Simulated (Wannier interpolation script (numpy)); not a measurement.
# The intrinsic spin Hall effect of InP

InP in the cubic space group F4̄3m; a = 5.861 Å. The sum runs over 92 × 92 × 92 k-points of a Wannier model, built from a PBE run with spin–orbit coupling in the unnamed code on 4 × 4 × 4 points, with Fermi occupations at 300 K. In σ^z_xy the upper letter is the direction of the spin, the lower ones those of current and field. The unit, (ħ/e) S/cm, gives half the numbers of ħ/2e. In this cubic crystal one number holds for every such set of perpendicular axes, up to the sign. The zero of the axis lies in the band gap.

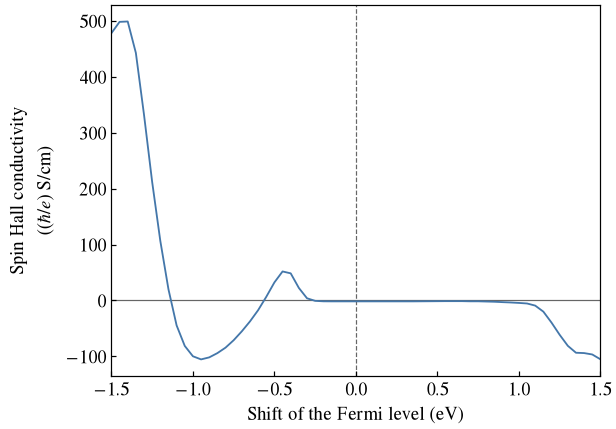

With the Fermi level in the gap the spin Hall conductivity is −2 (ħ/e) S/cm, a value that isn't quantised. The sign changes at about −1.15, −0.55 and −0.25 eV. The curve lies farthest from zero at −1.40 eV, with 499 (ħ/e) S/cm. Quantum ESPRESSO, with its own potentials, gives −3 (ħ/e) S/cm for the same cell, so the digits say more than the method can. Small kinks in the curve can come from the finite mesh. The shift moves the filling alone; the bands stay those of the pure crystal. The sum holds the intrinsic contribution only, without scattering.

Unless a measurement is named, the values are calculated.

The run (Wannier interpolation script, sums over meshes up to 92×92×92, PBE, spin-orbit, InP, 2 atoms, k-mesh 4×4×4, cutoff 760 eV) took 20 s on 2 threads of Arm Neoverse V1, shared host. The earlier runs whose files it reads are not counted.
